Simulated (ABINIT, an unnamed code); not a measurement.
**LiH (Fm-3m): bands and cutoff in G0W0 with ABINIT**

Aim: raise bands and screening cutoff together for LiH (Fm-3m) and follow gap and time.

Method: PBE and many-body steps on it, plane waves, in ABINIT 10.8.3.

The database entry behind the starting cell differs from later determinations by our own check (the deuteride, about 0.2 % short), so it need not match the best structure at ambient conditions.

## 1. Set-up

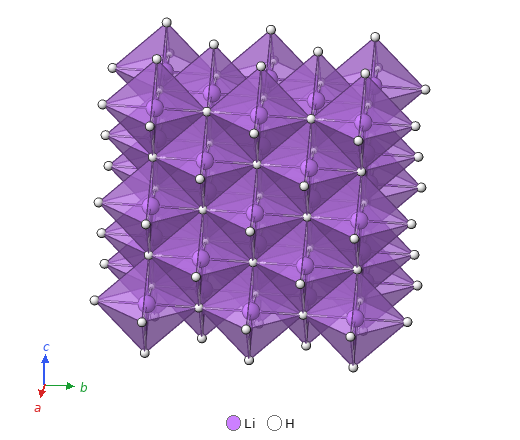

Start, viewed slightly off an axis; lithium purple, hydrogen white. 1×2×2 cells are drawn. This picture shows the conventional cell, with its axes. Some periodic images of atoms are drawn too.

The cell and positions come from the Crystallography Open Database and are kept as given unless a step says otherwise.

## 2. Empty states on the mesh, 8×8×8 mesh, 316 bands

This step: ABINIT 10.8.3; DFT, PBE, plane waves, norm-conserving pseudopotentials.

The sums over transitions need many empty states on a uniform mesh; this step solves for them.

run.abi reads:

```
acell 3*1.0 Angstrom
rprim 
  -0.000000000000 2.036750000000 2.036750000000
  2.036750000000 -0.000000000000 2.036750000000
  2.036750000000 2.036750000000 -0.000000000000
ntypat 2
znucl 3 1
natom 2
typat 1 2
xred 
  0.000000000000 0.000000000000 0.000000000000
  0.500000000000 0.500000000000 0.500000000000
pp_dirpath "pseudos"
pseudos "Li.upf, H.upf"
ecut 33
ngkpt 8 8 8
nshiftk 1
shiftk 0 0 0
kptopt 1
chksymbreak 0
irdden 1
istwfk *1
nband 316
prtvol 0
optdriver 6
gwr_task "HDIAGO"
paral_kgb 0
occopt 1
indata_prefix "in"
outdata_prefix "out"
tmpdata_prefix "tmp"
```

Run with:

```sh
> OMP_NUM_THREADS=1 mpirun -n 8 abinit run.abi > log
```

What it wrote:

```text
.Version 10.8.3 of ABINIT. v10.8.2 released Aug 2026.

 Symmetries : space group Fm -3 m (#225); Bravais cF (face-center cubic)
[... echo of the input left out ...]
== DATASET  1 ==================================================================
-   mpi_nproc: 8, omp_nthreads: 1 (-1 if OMP is not activated)

--- !DatasetInfo
iteration_state: {dtset: 1, }
dimensions: {natom: 2, nkpt: 29, mband: 316, nsppol: 1, nspinor: 1, nspden: 1, mpw: 1056, }
cutoff_energies: {ecut:  33.0, pawecutdg:  -1.0, }
[...]
Direct band gap semiconductor
 Fundamental gap:     3.022 (eV)
   VBM:    -0.348 (eV) at k: [ 5.0000E-01,  5.0000E-01,  0.0000E+00]
   CBM:     2.674 (eV) at k: [ 5.0000E-01,  5.0000E-01,  0.0000E+00]
 Direct gap:         3.022 (eV) at k: [ 5.0000E-01,  5.0000E-01,  0.0000E+00]

== END DATASET(S) ==============================================================
================================================================================

 -outvars: echo values of variables after computation  --------
           etotal      0.0000000000E+00
            nband         316
             nkpt          29
          spgroup         225
 [... the other variables as echoed above ...]

 Calculation completed.
```

It took 5.2 s on 8 MPI ranks of Intel Xeon Platinum 8488C (Sapphire Rapids), shared host; peak memory 1 GiB.

This step gave:

```yaml
gap: 3.022 eV
k_of_the_valence_top: 0.5, 0.5, 0
k_of_the_conduction_bottom: 0.5, 0.5, 0
least_direct_gap: 3.022 eV
k_points_computed: 29
lowest_point_of_the_top_converged_band_above_the_valence_top: 385.4766 eV
```

On this mesh the gap is 3.022 eV.

The density comes from a self-consistent run that is not shown.

## 3. Screening, 8×8×8 mesh, 40 bands, screening to 152.4 eV

The RPA dielectric matrix is built and inverted for each q.

This step: RPA screening on PBE, plane waves, norm-conserving pseudopotentials.

run.abi: that of step 2 with these lines changed.

```diff
@@ -20,10 +20,11 @@
 chksymbreak 0
-irdden 1
 istwfk *1
-nband 316
-prtvol 0
-optdriver 6
-gwr_task "HDIAGO"
-paral_kgb 0
 occopt 1
+irdwfk 1
+optdriver 3
+nband 40
+ecuteps 5.6
+inclvkb 2
+awtr 1
+symchi 1
 indata_prefix "in"
```

What it wrote:

```text
.Version 10.8.3 of ABINIT. v10.8.2 released Aug 2026.

 Symmetries : space group Fm -3 m (#225); Bravais cF (face-center cubic)
[... echo of the input left out ...]
== DATASET  1 ==================================================================
-   mpi_nproc: 8, omp_nthreads: 1 (-1 if OMP is not activated)

--- !DatasetInfo
iteration_state: {dtset: 1, }
dimensions: {natom: 2, nkpt: 29, mband: 40, nsppol: 1, nspinor: 1, nspden: 1, mpw: 1056, }
cutoff_energies: {ecut:  33.0, pawecutdg:  -1.0, }
electrons: {nelect:   4.00000000E+00, charge:   0.00000000E+00, occopt:   1.00000000E+00, tsmear:   1.00000000E-02, }

 SCREENING: Calculation of the susceptibility and dielectric matrices

 Based on a program developped by R.W. Godby, V. Olevano, G. Onida, and L. Reining.
 Incorporated in ABINIT by V. Olevano, G.-M. Rignanese, and M. Torrent.
.Using double precision arithmetic ; gwpc =  8

[... cell and pseudopotentials left out ...]
--------------------------------------------------------------------------------

 ==== K-mesh for the wavefunctions ====
 Number of points in the irreducible wedge :    29
[... list of points left out ...]
 Together with 48 symmetry operations and time-reversal symmetry
 yields   512 points in the full Brillouin Zone.

 ==== Q-mesh for the screening function ====
 Number of points in the irreducible wedge :    29
[... list of points left out ...]
 Together with 48 symmetry operations and time-reversal symmetry
 yields   512 points in the full Brillouin Zone.

 setmesh: FFT mesh size selected  =    20x   20x   20
          total number of points  =         8000

 vcoul_init : cutoff-mode = AUXILIARY_FUNCTION
 q-points for optical limit:   1
     1)      0.000010    0.000020    0.000030

- screening: taking advantage of time-reversal symmetry
- Maximum band index for partially occupied states nbvw = 2
- Remaining bands to be divided among processors   nbcw = 38
- Number of bands treated by each node ~4

 Number of electrons calculated from density =    4.0000; Expected =    4.0000
 average of density, n =  0.035077
 r_s =    1.8951
 omega_plasma =   18.0662 [eV]

 calculating chi0 at frequencies [eV] :
  1    0.000000E+00    0.000000E+00
  2    0.000000E+00    1.806615E+01

--------------------------------------------------------------------------------
  q-point number  1        q = ( 0.000000, 0.000000, 0.000000) [r.l.u.]
--------------------------------------------------------------------------------
[... chi0 elements left out ...]
 For q-point:  0.000010 0.000020 0.000030
  dielectric constant =   4.0095
  dielectric constant without local fields =   4.4035

  Average fulfillment of the sum rule on Im[epsilon] for q-point    1 :     77.35  [%]
[... wings left out ...]
  q-point number  2        q = ( 0.125000, 0.000000, 0.000000) [r.l.u.]
--------------------------------------------------------------------------------
[... chi0 elements left out ...]
  Average fulfillment of the sum rule on Im[epsilon] for q-point    2 :     90.65  [%]

 [... 27 further q-points ...]
```

Run time: 7 s. Hardware: 8 MPI ranks; peak memory 0.93 GiB; 54 s of CPU time.

This step gave:

* ε∞ with local fields, on this mesh, along the program's q direction: 4.010
* the same without local fields: 4.404
* plasma frequency: 18.07 eV
* plane waves in the screening matrix: 65

Local fields lower ε∞ by 9 %.

## 4. 40 bands, 152.4 eV

The self-energy is evaluated for the states that the input lists, and the levels follow from it, in one-shot runs by the linearised quasiparticle equation.

This step: G0W0 on PBE, plane waves, norm-conserving pseudopotentials.

run.abi: that of step 3 with these lines changed.

```diff
@@ -23,8 +23,17 @@
 irdwfk 1
-optdriver 3
+optdriver 4
 nband 40
+gwcalctyp 0
+ecutsigx 33
+symsigma 1
+nkptgw 2
+kptgw 
+  0.5000000000 0.5000000000 0.0000000000
+  0.0000000000 0.0000000000 0.0000000000
+bdgw 
+  1 5
+  1 6
 ecuteps 5.6
-inclvkb 2
-awtr 1
-symchi 1
+irdscr 1
+ppmodel 1
 indata_prefix "in"
```

What it wrote:

```text
.Version 10.8.3 of ABINIT. v10.8.2 released Aug 2026.

 Symmetries : space group Fm -3 m (#225); Bravais cF (face-center cubic)
[... echo of the input left out ...]
== DATASET  1 ==================================================================
-   mpi_nproc: 8, omp_nthreads: 1 (-1 if OMP is not activated)

--- !DatasetInfo
iteration_state: {dtset: 1, }
dimensions: {natom: 2, nkpt: 29, mband: 40, nsppol: 1, nspinor: 1, nspden: 1, mpw: 1056, }
cutoff_energies: {ecut:  33.0, pawecutdg:  -1.0, }
electrons: {nelect:   4.00000000E+00, charge:   0.00000000E+00, occopt:   1.00000000E+00, tsmear:   1.00000000E-02, }

 SIGMA: Calculation of the GW corrections

 Based on a program developped by R.W. Godby, V. Olevano, G. Onida, and L. Reining.
 Incorporated in ABINIT by V. Olevano, G.-M. Rignanese, and M. Torrent.
.Using double precision arithmetic ; gwpc =  8

[... cell and pseudopotentials left out ...]
--------------------------------------------------------------------------------

 ==== K-mesh for the wavefunctions ====
 Number of points in the irreducible wedge :    29
[... list of points left out ...]
 Together with 48 symmetry operations and time-reversal symmetry
 yields   512 points in the full Brillouin Zone.

 ==== Q-mesh for screening function ====
 Number of points in the irreducible wedge :    29
[... list of points left out ...]
 Together with 48 symmetry operations and time-reversal symmetry
 yields   512 points in the full Brillouin Zone.

 vcoul_init : cutoff-mode = AUXILIARY_FUNCTION
 q-points for optical limit:   1
     1)      0.000010    0.000020    0.000030
 setmesh: FFT mesh size selected  =    30x   30x   30
          total number of points  =        27000

 Number of electrons calculated from density =    4.0000; Expected =    4.0000
 average of density, n =  0.035077
 r_s =    1.8951
 omega_plasma =   18.0662 [eV]

 === KS Band Gaps ===
  >>>> For spin  1
   Minimum direct gap =   3.0221 [eV], located at k-point      :   0.5000  0.5000  0.0000
   Fundamental gap    =   3.0221 [eV], Top of valence bands at :   0.5000  0.5000  0.0000
                                       Bottom of conduction at :   0.5000  0.5000  0.0000
 SIGMA fundamental parameters:
 PLASMON POLE MODEL  1
 number of plane-waves for SigmaX                 1037
 number of plane-waves for SigmaC and W             65
 number of plane-waves for wavefunctions          1037
 number of bands                                    40
 number of independent spin polarizations            1
 number of spinorial components                      1
 number of k-points in IBZ                          29
 number of q-points in IBZ                          29
 number of symmetry operations                      48
 number of k-points in BZ                          512
 number of q-points in BZ                          512
 number of frequencies for dSigma/dE                 9
 frequency step for dSigma/dE [eV]                0.25
 number of omega for Sigma on real axis              0
 max omega for Sigma on real axis  [eV]           0.00
 zcut for avoiding poles [eV]                     0.10

 EPSILON^-1 parameters (SCR file):
 dimension of the eps^-1 matrix on file             65
 dimension of the eps^-1 matrix used                65
 number of plane-waves for wavefunctions          1037
 number of bands                                    40
 number of q-points in IBZ                          29
 number of frequencies                               2
 number of real frequencies                          1
 number of imag frequencies                          1

 matrix elements of self-energy operator (all in [eV])

 Perturbative Calculation

--- !SelfEnergy_ee
iteration_state: {dtset: 1, }
kpoint     : [   0.500,    0.500,    0.000, ]
spin       : 1
KS_gap     :    3.022
QP_gap     :    4.866
Delta_QP_KS:    1.844
data: !SigmaeeData |
     Band     E0 <VxcDFT>   SigX SigC(E0)      Z dSigC/dE  Sig(E)    E-E0       E
        1 -44.599 -25.708 -39.786   5.201   0.782  -0.279 -32.646  -6.938 -51.537
        2  -0.348 -11.306 -14.553   1.588   0.773  -0.294 -12.588  -1.282  -1.630
        3   2.674  -7.648  -3.711  -3.244   0.812  -0.232  -7.085   0.562   3.237
        4  10.239  -8.235  -2.670  -4.448   0.779  -0.284  -7.365   0.870  11.110
        5  10.239  -8.235  -2.670  -4.448   0.779  -0.284  -7.365   0.870  11.110

--- !SelfEnergy_ee
iteration_state: {dtset: 1, }
kpoint     : [   0.000,    0.000,    0.000, ]
spin       : 1
KS_gap     :   20.729
QP_gap     :   23.011
Delta_QP_KS:    2.282
data: !SigmaeeData |
     Band     E0 <VxcDFT>   SigX SigC(E0)      Z dSigC/dE  Sig(E)    E-E0       E
        1 -44.649 -25.626 -39.725   5.184   0.783  -0.277 -32.606  -6.980 -51.629
        2  -5.602  -9.916 -15.631   3.469   0.713  -0.402 -11.518  -1.601  -7.203
        3  15.128 -11.718  -4.656  -6.028   0.658  -0.520 -11.038   0.680  15.808
        4  17.057  -8.964  -2.438  -5.303   0.724  -0.382  -8.079   0.885  17.941
        5  17.057  -8.964  -2.438  -5.303   0.724  -0.382  -8.079   0.885  17.941
        6  17.057  -8.964  -2.438  -5.303   0.724  -0.382  -8.079   0.885  17.941

== END DATASET(S) ==============================================================
================================================================================

 -outvars: echo values of variables after computation  --------
           etotal      0.0000000000E+00
            nband          40
             nkpt          29
          spgroup         225
 [... the other variables as echoed above ...]

 Calculation completed.
```

Elapsed: 2.7 s, on 8 MPI ranks; peak memory 0.16 GiB; 20 s of CPU time.

This step gave:

```
G0W0 gap on the points computed              : 4.867 eV
starting gap on the mesh                     : 3.022 eV
k of the valence top                         : 0.5, 0.5, 0
k of the conduction bottom                   : 0.5, 0.5, 0
Z at the valence top                         : 0.773
Z at the conduction bottom                   : 0.812
least direct G0W0 gap on the computed points : 4.867 eV
```

The gap on the mesh goes from 3.02 eV to 4.87 eV, a correction of +1.84 eV.

## 5. Screening, 8×8×8 mesh, 127 bands, screening to 283 eV

This step: RPA screening on PBE, plane waves, norm-conserving pseudopotentials.

run.abi: that of step 4 with these lines changed.

```diff
@@ -23,17 +23,8 @@
 irdwfk 1
-optdriver 4
-nband 40
-gwcalctyp 0
-ecutsigx 33
-symsigma 1
-nkptgw 2
-kptgw 
-  0.5000000000 0.5000000000 0.0000000000
-  0.0000000000 0.0000000000 0.0000000000
-bdgw 
-  1 5
-  1 6
-ecuteps 5.6
-irdscr 1
-ppmodel 1
+optdriver 3
+nband 127
+ecuteps 10.4
+inclvkb 2
+awtr 1
+symchi 1
 indata_prefix "in"
```

What it wrote:

```text
.Version 10.8.3 of ABINIT. v10.8.2 released Aug 2026.

 Symmetries : space group Fm -3 m (#225); Bravais cF (face-center cubic)
[... echo of the input left out ...]
== DATASET  1 ==================================================================
-   mpi_nproc: 8, omp_nthreads: 1 (-1 if OMP is not activated)

--- !DatasetInfo
iteration_state: {dtset: 1, }
dimensions: {natom: 2, nkpt: 29, mband: 127, nsppol: 1, nspinor: 1, nspden: 1, mpw: 1056, }
cutoff_energies: {ecut:  33.0, pawecutdg:  -1.0, }
electrons: {nelect:   4.00000000E+00, charge:   0.00000000E+00, occopt:   1.00000000E+00, tsmear:   1.00000000E-02, }

 SCREENING: Calculation of the susceptibility and dielectric matrices

 Based on a program developped by R.W. Godby, V. Olevano, G. Onida, and L. Reining.
 Incorporated in ABINIT by V. Olevano, G.-M. Rignanese, and M. Torrent.
.Using double precision arithmetic ; gwpc =  8

[... cell and pseudopotentials left out ...]
--------------------------------------------------------------------------------

 ==== K-mesh for the wavefunctions ====
 Number of points in the irreducible wedge :    29
[... list of points left out ...]
 Together with 48 symmetry operations and time-reversal symmetry
 yields   512 points in the full Brillouin Zone.

 ==== Q-mesh for the screening function ====
 Number of points in the irreducible wedge :    29
[... list of points left out ...]
 Together with 48 symmetry operations and time-reversal symmetry
 yields   512 points in the full Brillouin Zone.

 setmesh: FFT mesh size selected  =    24x   24x   24
          total number of points  =        13824

 vcoul_init : cutoff-mode = AUXILIARY_FUNCTION
 q-points for optical limit:   1
     1)      0.000010    0.000020    0.000030

- screening: taking advantage of time-reversal symmetry
- Maximum band index for partially occupied states nbvw = 2
- Remaining bands to be divided among processors   nbcw = 125
- Number of bands treated by each node ~15

 Number of electrons calculated from density =    4.0000; Expected =    4.0000
 average of density, n =  0.035077
 r_s =    1.8951
 omega_plasma =   18.0662 [eV]

 calculating chi0 at frequencies [eV] :
  1    0.000000E+00    0.000000E+00
  2    0.000000E+00    1.806615E+01

--------------------------------------------------------------------------------
  q-point number  1        q = ( 0.000000, 0.000000, 0.000000) [r.l.u.]
--------------------------------------------------------------------------------
[... chi0 elements left out ...]
 For q-point:  0.000010 0.000020 0.000030
  dielectric constant =   4.0092
  dielectric constant without local fields =   4.4047

  Average fulfillment of the sum rule on Im[epsilon] for q-point    1 :     96.38  [%]
[... wings left out ...]
  q-point number  2        q = ( 0.125000, 0.000000, 0.000000) [r.l.u.]
--------------------------------------------------------------------------------
[... chi0 elements left out ...]
  Average fulfillment of the sum rule on Im[epsilon] for q-point    2 :    101.85  [%]

 [... 27 further q-points ...]
```

Wall time 60 s (8 MPI ranks); peak memory 2 GiB.

This step gave:

* ε∞ with local fields, on this mesh, along the program's q direction: 4.009
* the same without local fields: 4.405
* plasma frequency: 18.07 eV
* plane waves in the screening matrix: 169

(Continued in part 2 of 2.)

[Paths, hosts, dates, memory and timing lines, banners, echoed tables and standing remarks are left out of the program output.]

[Logs are printed without paths, hosts, clocks, repeated set-up lines and the standing remarks that a program may print on its own settings, such as how far it seeks lower states.]

[Runs of the session that timed out or met a known fault of the program may be left out.]

[Hosts, paths, dates, database ids (printed as entryN), source tags and the programs' standing remarks are cut or masked in the printed files.]

[G0W0 gaps are taken among the corrected bands and points alone; a level outside them can change the order at an edge.]

[Where the unnamed code stands beside ABINIT at settings called matched, ABINIT's density can come from a denser mesh and the files from another edition; pairs whose starting gaps differed by over 0.03 eV were left out, so agreement reads better than it is.]
